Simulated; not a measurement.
# Relaxation around an F interstitial in CdS

An F interstitial in CdS, a crystal with space group F4̄3m: charge state −1, in a supercell of 55 atoms. The atoms were relaxed with r²SCAN.

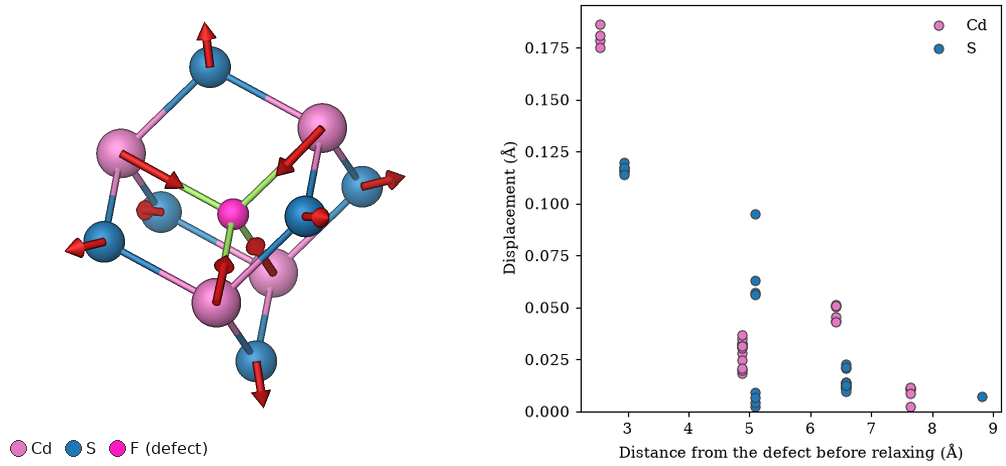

Left: the surroundings of the defect before relaxing, with arrows 8 times as long as the displacements. Right: how far each other atom moves.

The nearest neighbours of the F atom are four Cd. Their distance from it shrinks from 2.55 to 2.37 Å on average. The largest displacement of another atom is 0.19 Å; beyond 6.2 Å, half the shortest distance between a defect and its periodic image, no atom moves by more than 0.06 Å.

The run (relaxation of atoms, r2SCAN, Cd27S27F, 55 atoms, charge -1, k-mesh 1×1×1, cutoff 500 eV) took 5.2 min on 4 threads of Arm Neoverse V1, shared host.
